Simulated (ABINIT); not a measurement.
## K2Se (Fm-3m): Bethe-Salpeter spectra with ABINIT

Aim: the absorption spectrum of K2Se (Fm-3m) with electron-hole interaction, and what each part of the kernel does.

Method: LDA and many-body steps on it, plane waves, in ABINIT 10.8.3.

**1. Starting point**

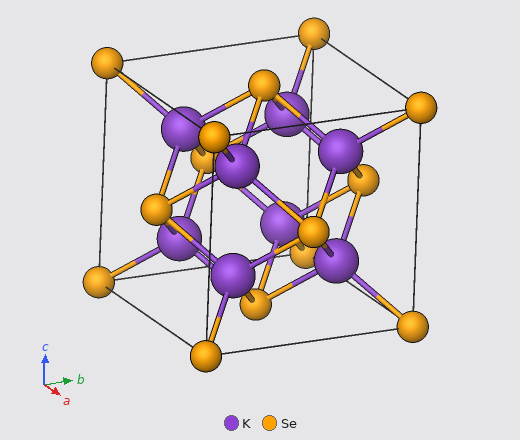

The cell as given, slightly off an axis (potassium purple, selenium orange). This picture shows the conventional cell, with its axes. Some periodic images of atoms are drawn too.

The cell and positions come from the Crystallography Open Database and are kept as given unless a step says otherwise.

**2. Empty states on the mesh, 2×2×2 mesh, 78 bands**

This step: ABINIT 10.8.3; DFT, LDA, plane waves, norm-conserving pseudopotentials.

The sums over transitions need many empty states on a uniform mesh; this step solves for them.

The input, run.abi:

```
acell 3*1.0 Angstrom
rprim 
  -0.000000000000 3.838000000000 3.838000000000
  3.838000000000 -0.000000000000 3.838000000000
  3.838000000000 3.838000000000 -0.000000000000
ntypat 2
znucl 19 34
natom 3
typat 1 1 2
xred 
  0.250000000000 0.250000000000 0.250000000000
  0.750000000000 0.750000000000 0.750000000000
  0.000000000000 0.000000000000 0.000000000000
pp_dirpath "pseudos"
pseudos "K.upf, Se.upf"
ecut 39
ngkpt 2 2 2
nshiftk 1
shiftk 0 0 0
kptopt 1
chksymbreak 0
iscf -2
irdden 1
istwfk *1
nband 78
nbdbuf 6
tolwfr 1e-09
nstep 60
prtvol 0
indata_prefix "in"
outdata_prefix "out"
tmpdata_prefix "tmp"
```

Run with:

```console
OMP_NUM_THREADS=1 mpirun -n 4 abinit run.abi > log
```

Numbers of over 12 decimals in the logs are rounded to 6 here.

The log of the run:

```text
.Version 10.8.3 of ABINIT. v10.8.2 released Aug 2026.

 Symmetries : space group Fm -3 m (#225); Bravais cF (face-center cubic)
[... echo of the input left out ...]
== DATASET  1 ==================================================================
-   mpi_nproc: 4, omp_nthreads: 1 (-1 if OMP is not activated)
-    --> not optimal distribution: autoparal keyword recommended in input file <--

--- !DatasetInfo
iteration_state: {dtset: 1, }
dimensions: {natom: 3, nkpt: 3, mband: 78, nsppol: 1, nspinor: 1, nspden: 1, mpw: 8904, }
cutoff_energies: {ecut:  39.0, pawecutdg:  -1.0, }
[...]
0.93329    0.93329    0.94585    0.94585    0.94585    0.96811    0.97058    0.97058
   0.97058    1.00306    1.08217    1.08217    1.08217    1.16410    1.16410    1.16410
   1.17563    1.17563    1.17563    1.25987    1.26006    1.26032
 prteigrs : prtvol=0 or 1, do not print more k-points.

== END DATASET(S) ==============================================================
================================================================================

 -outvars: echo values of variables after computation  --------
            nband          78
             nkpt           3
          spgroup         225
 [... the other variables as echoed above ...]

 Calculation completed.
```

Elapsed: 23 s, on 4 MPI ranks of Intel Xeon Platinum 8488C (Sapphire Rapids), shared host; peak memory 0.4 GiB.

Numbers from this step:

```yaml
gap: 1.896 eV
k_of_the_valence_top: 0.5, 0.5, 0
k_of_the_conduction_bottom: 0, 0, 0
least_direct_gap: 2.037 eV
k_points_computed: 3
lowest_point_of_the_top_converged_band_above_the_valence_top: 30.59 eV
```

On this mesh the gap is 1.896 eV.

The density comes from a self-consistent run that is not shown.

**3. Screening, 2×2×2 mesh, 72 bands, screening to 98 eV**

The RPA dielectric matrix is built and inverted for each q.

This step: RPA screening on LDA, plane waves, norm-conserving pseudopotentials.

run.abi: that of step 2 with these lines changed.

```diff
@@ -21,10 +21,11 @@
 chksymbreak 0
-iscf -2
-irdden 1
 istwfk *1
-nband 78
-nbdbuf 6
-tolwfr 1e-09
-nstep 60
-prtvol 0
+occopt 1
+irdwfk 1
+optdriver 3
+nband 72
+ecuteps 3.6
+inclvkb 2
+awtr 1
+symchi 1
 indata_prefix "in"
```

The log of the run:

```text
.Version 10.8.3 of ABINIT. v10.8.2 released Aug 2026.

 Symmetries : space group Fm -3 m (#225); Bravais cF (face-center cubic)
[... echo of the input left out ...]
== DATASET  1 ==================================================================
-   mpi_nproc: 4, omp_nthreads: 1 (-1 if OMP is not activated)

--- !DatasetInfo
iteration_state: {dtset: 1, }
dimensions: {natom: 3, nkpt: 3, mband: 72, nsppol: 1, nspinor: 1, nspden: 1, mpw: 8904, }
cutoff_energies: {ecut:  39.0, pawecutdg:  -1.0, }
[...]
--------------------------------------------------------------------------------
[... chi0 elements left out ...]
 For q-point:  0.000010 0.000020 0.000030
  dielectric constant =   4.7403
  dielectric constant without local fields =   5.7829

  Average fulfillment of the sum rule on Im[epsilon] for q-point    1 :     42.75  [%]
[... wings left out ...]
  q-point number  2        q = ( 0.500000, 0.000000, 0.000000) [r.l.u.]
--------------------------------------------------------------------------------
[... chi0 elements left out ...]
  Average fulfillment of the sum rule on Im[epsilon] for q-point    2 :     49.01  [%]

 [... 1 further q-points ...]
```

It took 8.7 s on 4 MPI ranks; peak memory 0.95 GiB; 34 s of CPU time.

This step gave:

* ε∞ with local fields, on this mesh, along the program's q direction: 4.740
* the same without local fields: 5.783
* plasma frequency: 20.36 eV
* plane waves in the screening matrix: 259

Local fields lower ε∞ by 18 %. On a Γ-centred mesh this coarse the value itself is usually too large, while a short band sum pulls it down.

**4. Self-energy, 2×2×2 mesh, 72 bands, screening to 98 eV**

The self-energy is evaluated for the states that the input lists, and the levels follow from it, in one-shot runs by the linearised quasiparticle equation.

This step: G0W0 on LDA, plane waves, norm-conserving pseudopotentials.

run.abi: that of step 3 with these lines changed.

```diff
@@ -24,8 +24,17 @@
 irdwfk 1
-optdriver 3
+optdriver 4
 nband 72
+gwcalctyp 0
+ecutsigx 39
+symsigma 1
+nkptgw 2
+kptgw 
+  0.5000000000 0.5000000000 0.0000000000
+  0.0000000000 0.0000000000 0.0000000000
+bdgw 
+  16 19
+  15 20
 ecuteps 3.6
-inclvkb 2
-awtr 1
-symchi 1
+irdscr 1
+ppmodel 1
 indata_prefix "in"
```

The log of the run:

```text
.Version 10.8.3 of ABINIT. v10.8.2 released Aug 2026.

 Symmetries : space group Fm -3 m (#225); Bravais cF (face-center cubic)
[... echo of the input left out ...]
== DATASET  1 ==================================================================
-   mpi_nproc: 4, omp_nthreads: 1 (-1 if OMP is not activated)

--- !DatasetInfo
iteration_state: {dtset: 1, }
dimensions: {natom: 3, nkpt: 3, mband: 72, nsppol: 1, nspinor: 1, nspden: 1, mpw: 8904, }
cutoff_energies: {ecut:  39.0, pawecutdg:  -1.0, }
[...]
Band     E0 <VxcDFT>   SigX SigC(E0)      Z dSigC/dE  Sig(E)    E-E0       E
[...]
19   6.243  -8.940  -3.789  -2.947   0.825  -0.212  -7.121   1.818   8.061
       20   6.243  -8.940  -3.789  -2.947   0.825  -0.212  -7.121   1.818   8.061

== END DATASET(S) ==============================================================
================================================================================

 -outvars: echo values of variables after computation  --------
           etotal      0.0000000000E+00
            nband          72
             nkpt           3
          spgroup         225
 [... the other variables as echoed above ...]

 Calculation completed.
```

The job ended after 6.3 s (4 MPI ranks; peak memory 0.99 GiB; 24 s of CPU time).

This step gave:

- G0W0 gap on the points computed: 3.570 eV
- starting gap on the mesh: 1.896 eV
- k of the valence top: 0.5, 0.5, 0
- k of the conduction bottom: 0, 0, 0
- least direct G0W0 gap on the computed points: 3.666 eV

The gap on the mesh goes from 1.90 eV to 3.57 eV, a correction of +1.67 eV.

The gap opens by 1.674 eV; the next steps shift the empty bands rigidly by 1.674 eV.

**5. Excitons**

Optical absorption needs the electron-hole interaction, solved here in a basis of vertical transitions on the mesh.

This step: Bethe-Salpeter equation on LDA with a scissors shift, plane waves, norm-conserving pseudopotentials.

run.abi: that of step 4 with these lines changed.

```diff
@@ -24,17 +24,17 @@
 irdwfk 1
-optdriver 4
-nband 72
-gwcalctyp 0
-ecutsigx 39
-symsigma 1
-nkptgw 2
-kptgw 
-  0.5000000000 0.5000000000 0.0000000000
-  0.0000000000 0.0000000000 0.0000000000
-bdgw 
-  16 19
-  15 20
+optdriver 99
+bs_calctype 1
+mbpt_sciss 1.674 eV
+bs_loband 15
+nband 21
+bs_exchange_term 1
+bs_coulomb_term 11
+bs_coupling 0
+bs_algorithm 1
+bs_freq_mesh 0 10 0.1 eV
+zcut 0.15 eV
 ecuteps 3.6
+ecutwfn 19.5
+inclvkb 2
 irdscr 1
-ppmodel 1
 indata_prefix "in"
```

The log of the run:

```text
.Version 10.8.3 of ABINIT. v10.8.2 released Aug 2026.

 Symmetries : space group Fm -3 m (#225); Bravais cF (face-center cubic)
[... echo of the input left out ...]
== DATASET  1 ==================================================================
-   mpi_nproc: 4, omp_nthreads: 1 (-1 if OMP is not activated)

--- !DatasetInfo
iteration_state: {dtset: 1, }
dimensions: {natom: 3, nkpt: 3, mband: 21, nsppol: 1, nspinor: 1, nspden: 1, mpw: 3142, }
cutoff_energies: {ecut:  19.5, pawecutdg:  -1.0, }
electrons: {nelect:   3.40000000E+01, charge:   0.00000000E+00, occopt:   1.00000000E+00, tsmear:   1.00000000E-02, }

 Exciton: Calculation of dielectric properties by solving the Bethe-Salpeter equation
 in frequency domain and reciprocal space on a transitions basis set.
 Based on a program developed by L. Reining, V. Olevano, F. Sottile,
 S. Albrecht, and G. Onida. Incorporated in ABINIT by M. Giantomassi.

.Using double precision arithmetic ; gwpc =  8

[... cell and pseudopotentials left out ...]
--------------------------------------------------------------------------------

 ==== K-mesh for the wavefunctions ====
 Number of points in the irreducible wedge :     3
[... list of points left out ...]
 Together with 48 symmetry operations and time-reversal symmetry
 yields     8 points in the full Brillouin Zone.

 ==== Q-mesh for the screening function ====
 Number of points in the irreducible wedge :     3
[... list of points left out ...]
 Together with 48 symmetry operations and time-reversal symmetry
 yields     8 points in the full Brillouin Zone.

 vcoul_init : cutoff-mode = AUXILIARY_FUNCTION
 q-points for optical limit:   1
     1)      0.000010    0.000020    0.000030
 setmesh: FFT mesh size selected  =    30x   30x   30
          total number of points  =        27000

 ==== Fundamental parameters for the solution of the Bethe-Salpeter equation: ====
 Algorithm: Direct diagonalization.
 Dimension of the v, W matrices,  npweps  = 259
 Cutoff for the wavefunctions,    npwwfn  = 3119
 Number of k-points in the IBZ,   nkibz   = 3
 Highest empty band included,     nband   = 21
 === Spin UP ===
 Number of resonant transitions          96
 Lowest occupied state                   15
 Highest occupied state                  17
 Lowest unoccupied state                 18
 Highest unoccupied state                21
 Minimum frequency [eV]           Emin    =   0.00
 Maximum frequency [eV]           Emax    =  10.00
 Frequency step [eV]              dE      =   0.10
 Lorentzian broadening [eV]       eta     =   0.15
 RPA L0 with KS energies and KS wavefunctions
 Scissors operator energy [eV] =          1.67
 Local fields effects (v term) included
 Excitonic effects (W term) included
 Full W_GG' included
 W is read from an external SCR file
 Resonant-only calculation (Hermitian case)

 Calculating epsilon_Macro(q-->0,w), along the following directions:
 q = (  1.332887  0.000000  0.000000) [r.l.u.]
 q = (  0.000000  1.332887  0.000000) [r.l.u.]
 q = (  0.000000  0.000000  1.332887) [r.l.u.]
 q = (  0.000000  1.154314  1.154314) [r.l.u.]
 q = (  1.154314  0.000000  1.154314) [r.l.u.]
 q = (  1.154314  1.154314  0.000000) [r.l.u.]
 Number of electrons calculated from density =   33.8492; Expected =   34.0000
 average of density, n =  0.044362
 r_s =    1.7524
 omega_plasma =   20.3170 [eV]

. Writing resonant excitonic Hamiltonian on file out_BSR; file size=   0.00 [Gb].
 Direct diagonalization of the resonant excitonic Hamiltonian, Matrix size= 96
. Using LAPACK sequential version.
 Excitonic eigenvalues in eV up to n=   32
   2.95907   2.96083   2.96084   4.05323   4.12282   4.12320   4.16919   4.16922
   4.20420   4.96754   4.96803   4.99955   5.20023   5.21186   5.22194   5.22258
   5.26547   5.26652   5.30040   5.31837   5.38827   5.39141   5.43935   5.44385
   5.45135   5.60955   5.61364   5.61599   5.67616   5.69532   5.69537   5.72231

 First excitonic eigenvalue=    2.96 [eV]
 Last  excitonic eigenvalue=    9.12 [eV]

 GW  direct gap       3.71  0.00 [eV]
 EXC direct gap       2.96  0.00 [eV]
 EXC binding energy   0.75  0.00 [eV]

 Excitonic eigenvalues up to the GW energy gap [eV]
  1 (  2.96  0.00)
  2 (  2.96  0.00)
  3 (  2.96  0.00)

 Macroscopic dielectric function:
 omega [eV] <KS_RPA_nlf>  <GW_RPA_nlf>  <BSE>
   0.0000   4.7776   0.0000   3.4023   0.0000   3.9779   0.0000
   0.1000   4.7831   0.0169   3.4034   0.0034   3.9802   0.0070
   0.2000   4.7998   0.0342   3.4068   0.0068   3.9872   0.0141
   0.3000   4.8280   0.0524   3.4125   0.0103   3.9989   0.0214
   0.4000   4.8685   0.0720   3.4205   0.0139   4.0155   0.0290
   0.5000   4.9224   0.0935   3.4309   0.0175   4.0372   0.0369
   0.6000   4.9910   0.1179   3.4438   0.0213   4.0643   0.0452
   0.7000   5.0765   0.1461   3.4592   0.0253   4.0970   0.0542
   0.8000   5.1816   0.1795   3.4773   0.0294   4.1360   0.0640
   0.9000   5.3100   0.2201   3.4982   0.0338   4.1816   0.0746

 Writing KS-RPA macroscopic dielectric function without local fields to file: out_RPA_NLF_MDF
 Writing GW-RPA macroscopic dielectric function without local fields to file: out_GW_NLF_MDF
 Writing EXC Macroscopic dielectric function to file: out_EXC_MDF

== END DATASET(S) ==============================================================
================================================================================

 -outvars: echo values of variables after computation  --------
           etotal      0.0000000000E+00
            nband          21
             nkpt           3
          spgroup         225
 [... the other variables as echoed above ...]

 Calculation completed.
```

Wall time 3.3 s (4 MPI ranks); peak memory 0.42 GiB; 12 s of CPU time.

Numbers from this step:

```yaml
direct_gap_of_the_transition_levels: 3.712 eV
transitions_in_the_window: 96
first_strong_exciton_over_a_fiftieth_of_the_strongest_listed: 2.959 eV
lowest_state: 2.959 eV
binding_of_the_lowest_state_below_the_direct_gap: 0.7527 eV
coulomb_term_of_one_mesh_cell: 0.8920 eV
```

The binding is 0.84 times the screened Coulomb term of one mesh cell (0.89 eV), so it is not shown settled.

The lowest state lies at 2.959 eV, 0.753 eV under the direct gap.

Lines within 3 meV are set at the lowest of them, and the highest group, which the list may cut short, is left out; lines within 3 meV are set at the lowest of them, and the highest group, which the list may cut short, is left out. Exciton lines, with heights relative to the strongest:

```csv
position (eV),lines merged,"oscillator strength, relative"
2.959,3,100
4.053,1,0.0
4.123,2,2.8
4.169,2,5.3
4.204,1,3.5
4.968,2,2.9
5.000,1,1.3
5.200,1,19
```

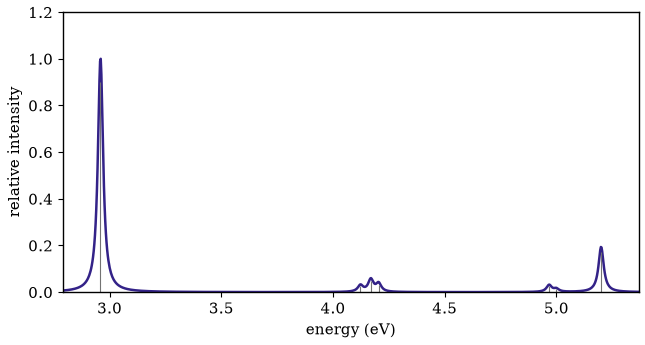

The exciton spectrum, broadened with Lorentzians of width 0.028 eV; bars mark the lines.

The ε₂ has structure finer than the step of the table below, so its rows give means over 0.5 eV, whole bins alone (the curve runs from 0 to 10 eV). Peaks (eV: height): BSE 3.00: 15.3, 5.20: 10.3, 6.20: 6.26; no electron-hole interaction 3.70: 13.1, 6.00: 11.4, 7.10: 5.12; Kohn-Sham, no shift 2.00: 12.4, 3.20: 2.81, 4.30: 11.6, 5.40: 5.35.

Mean over the three Cartesian directions of q; broadening 0.15 eV; transition window only. Limits: finite bands, cutoff and mesh; exchange with frozen shells missing; no spin-orbit coupling; coarse k mesh; exciton not shown settled in the k mesh. The ε₂ by photon energy; means over each step:

```csv
photon energy (eV),BSE,no electron-hole interaction,"Kohn-Sham, no shift"
0.5,0.0375,0.0177,0.0971
1.0,0.0884,0.0388,0.290
1.5,0.183,0.0691,1.25
2.0,0.445,0.122,7.95
2.5,2.20,0.242,1.95
3.0,9.86,0.702,1.67
3.5,1.71,5.88,1.61
4.0,1.52,4.41,5.24
4.5,1.32,1.23,7.53
5.0,5.06,1.90,4.18
5.5,5.68,3.11,3.36
6.0,4.94,8.07,1.12
6.5,2.15,5.18,0.358
7.0,1.17,3.91,0.146
7.5,0.476,1.40,0.0884
8.0,0.151,0.636,0.0606
8.5,0.0879,0.187,0.0444
9.0,0.0596,0.107,0.0339
9.5,0.0436,0.0714,0.0267
```

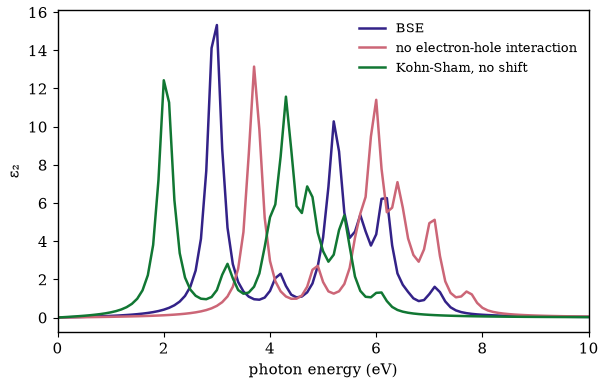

ε₂, plotted against photon energy.

**6. Triplet (no exchange term)**

run.abi: that of step 5 with these lines changed.

```diff
@@ -28,4 +28,4 @@
 bs_loband 15
-nband 21
-bs_exchange_term 1
+nband 19
+bs_exchange_term 0
 bs_coulomb_term 11
@@ -33,3 +33,3 @@
 bs_algorithm 1
-bs_freq_mesh 0 10 0.1 eV
+bs_freq_mesh 0 8 0.05 eV
 zcut 0.15 eV
```

The log of the run:

```text
.Version 10.8.3 of ABINIT. v10.8.2 released Aug 2026.

 Symmetries : space group Fm -3 m (#225); Bravais cF (face-center cubic)
[... echo of the input left out ...]
== DATASET  1 ==================================================================
-   mpi_nproc: 4, omp_nthreads: 1 (-1 if OMP is not activated)

--- !DatasetInfo
iteration_state: {dtset: 1, }
dimensions: {natom: 3, nkpt: 3, mband: 19, nsppol: 1, nspinor: 1, nspden: 1, mpw: 3142, }
cutoff_energies: {ecut:  19.5, pawecutdg:  -1.0, }
electrons: {nelect:   3.40000000E+01, charge:   0.00000000E+00, occopt:   1.00000000E+00, tsmear:   1.00000000E-02, }

 Exciton: Calculation of dielectric properties by solving the Bethe-Salpeter equation
 in frequency domain and reciprocal space on a transitions basis set.
 Based on a program developed by L. Reining, V. Olevano, F. Sottile,
 S. Albrecht, and G. Onida. Incorporated in ABINIT by M. Giantomassi.

.Using double precision arithmetic ; gwpc =  8

[... cell and pseudopotentials left out ...]
--------------------------------------------------------------------------------

 ==== K-mesh for the wavefunctions ====
 Number of points in the irreducible wedge :     3
[... list of points left out ...]
 Together with 48 symmetry operations and time-reversal symmetry
 yields     8 points in the full Brillouin Zone.

 ==== Q-mesh for the screening function ====
 Number of points in the irreducible wedge :     3
[... list of points left out ...]
 Together with 48 symmetry operations and time-reversal symmetry
 yields     8 points in the full Brillouin Zone.

 vcoul_init : cutoff-mode = AUXILIARY_FUNCTION
 q-points for optical limit:   1
     1)      0.000010    0.000020    0.000030
 setmesh: FFT mesh size selected  =    30x   30x   30
[...]
q = (  1.154314  1.154314  0.000000) [r.l.u.]
 Number of electrons calculated from density =   33.8492; Expected =   34.0000
 average of density, n =  0.044362
 r_s =    1.7524
 omega_plasma =   20.3170 [eV]

. Writing resonant excitonic Hamiltonian on file out_BSR; file size=   0.00 [Gb].
 Direct diagonalization of the resonant excitonic Hamiltonian, Matrix size= 48
. Using LAPACK sequential version.
 Excitonic eigenvalues in eV up to n=   32
   2.87710   2.88055   2.88063   4.10669   4.10995   4.11000   4.14825   4.14881
   4.16319   4.92913   4.93020   4.93052   5.06399   5.09102   5.09150   5.19649
   5.23640   5.24087   5.30740   5.32321   5.32777   5.33203   5.45907   5.45979
   5.46314   5.57885   5.58073   5.58346   5.59265   5.62567   5.62677   5.69377

 First excitonic eigenvalue=    2.88 [eV]
 Last  excitonic eigenvalue=    6.57 [eV]

 GW  direct gap       3.71  0.00 [eV]
 EXC direct gap       2.88  0.00 [eV]
 EXC binding energy   0.83  0.00 [eV]

 Excitonic eigenvalues up to the GW energy gap [eV]
  1 (  2.88  0.00)
  2 (  2.88  0.00)
  3 (  2.88  0.00)

 Macroscopic dielectric function:
 omega [eV] <KS_RPA_nlf>  <GW_RPA_nlf>  <BSE>
   0.0000   4.4795   0.0000   3.1738   0.0000   3.8840   0.0000
   0.0500   4.4809   0.0083   3.1740   0.0016   3.8847   0.0040
   0.1000   4.4849   0.0166   3.1749   0.0033   3.8867   0.0080
[...]
0.4000   4.5689   0.0708   3.1913   0.0133   3.9267   0.0329
   0.4500   4.5936   0.0811   3.1960   0.0151   3.9383   0.0373

 Writing KS-RPA macroscopic dielectric function without local fields to file: out_RPA_NLF_MDF
 Writing GW-RPA macroscopic dielectric function without local fields to file: out_GW_NLF_MDF
 Writing EXC Macroscopic dielectric function to file: out_EXC_MDF

== END DATASET(S) ==============================================================
================================================================================

 -outvars: echo values of variables after computation  --------
           etotal      0.0000000000E+00
            nband          19
             nkpt           3
          spgroup         225
 [... the other variables as echoed above ...]

 Calculation completed.
```

It took 2.9 s on 4 MPI ranks; peak memory 0.12 GiB; 10 s of CPU time.

The lowest triplet lies at 2.877 eV; without spin-orbit coupling triplets are dark, so no spectrum is read.

[end of part 1 of 3]

[Paths, hosts, dates, memory and timing lines, banners, echoed tables and standing remarks are left out of the program output.]

[Logs are printed without paths, hosts, clocks, repeated set-up lines and the standing remarks that a program may print on its own settings, such as how far it seeks lower states.]

[Runs of the session that timed out or met a known fault of the program may be left out.]

[Hosts, paths, dates, database ids (printed as entryN), source tags and the programs' standing remarks are cut or masked in the printed files.]

[G0W0 gaps are taken among the corrected bands and points alone; a level outside them can change the order at an edge.]

[Where the unnamed code stands beside ABINIT at settings called matched, ABINIT's density can come from a denser mesh and the files from another edition; pairs whose starting gaps differed by over 0.03 eV were left out, so agreement reads better than it is.]
